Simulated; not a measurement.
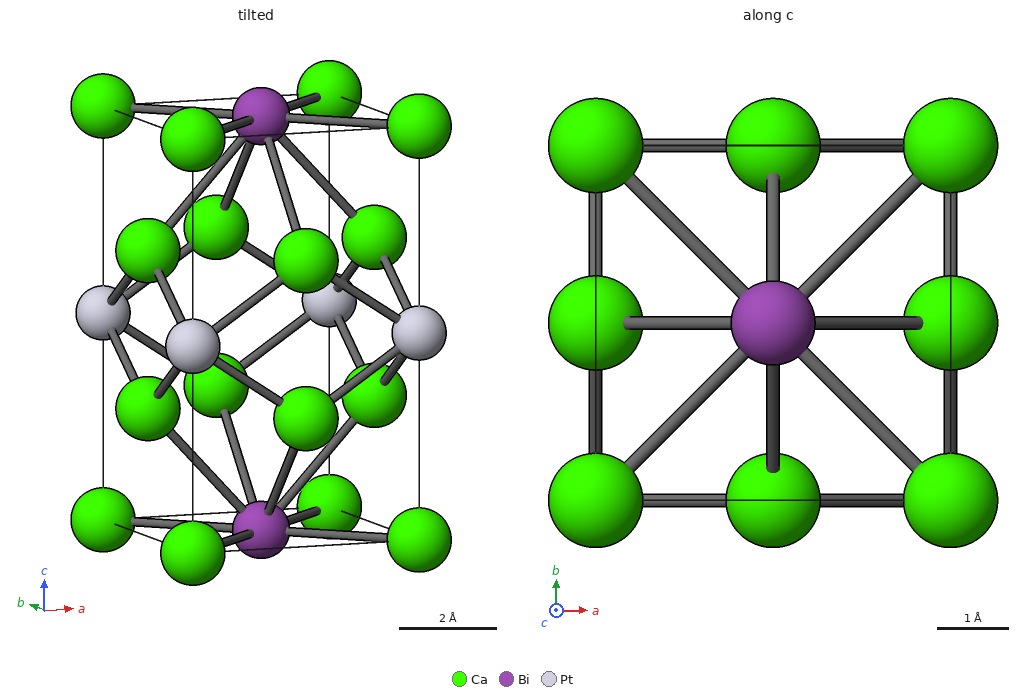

View slightly off an axis and along the c axis, drawn as a ball-and-stick model. The edges of the conventional unit cell are marked. Cell: a = 5.03 Å, b = 5.03 Å, c = 8.64 Å, α = 90.00°, β = 90.00°, γ = 90.00°.

Provenance: a structure type filled with these elements by a generator (whether the compound takes this form wasn't checked). Earlier steps of the study, as a rule a relaxation of our own, may have changed the cell and positions, so they can lie some per cent off the listed ones. It was run through an electronic-structure code as a DFT input.

> Caption:

Chemical formula Ca$_{5}$BiPt. It takes space group P4/mmm (No. 123) on a primitive tetragonal lattice. The cell has 7 atoms, namely 5 Ca, 1 Bi, 1 Pt. Around each Bi lie twelve Ca in a cuboctahedral arrangement at about 3.6 to 3.7 Å. About every Pt there are eight Ca in a cubic arrangement at about 3.0 Å. The bonds build a three-dimensional framework.

The numbers come from DFT PBE, scalar-relativistic, plane waves, PAW, using plane waves to 420 eV, the zone sampled with 8×8×6 points, Gaussian smearing of 0.1 eV, no spin polarisation.

> Does it come out as a metal, or with a gap?

A metal: bands cross the Fermi level.

> What net charge does each kind of atom have (Bader)?

Ca +1.05 to +1.12 e; Bi -2.26 e; Pt -3.26 e.

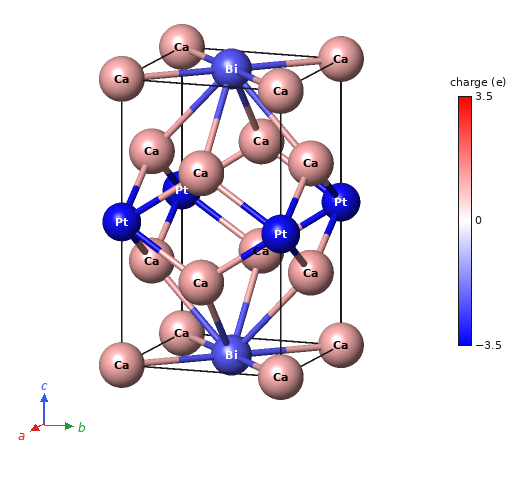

The atoms coloured by those charges. The run's cell of 7 atoms is drawn.

> Has the structure come to rest?

Yes. All forces vanish to within 0.01 eV/Å. The pressure is 0.0 GPa, close to zero.

The PBE single point behind this (7 atoms in its input) needed 2.3 min of wall time on one thread of AMD EPYC 7B13 (Zen 3), with a peak memory of 1.2 GiB. Command: `dft run input.yaml --threads 1 --pin off --max-ram 2560MiB --backend cpu --events-out ev --progress --plain --runs-dir out`. The host was shared, and the program was a development build.
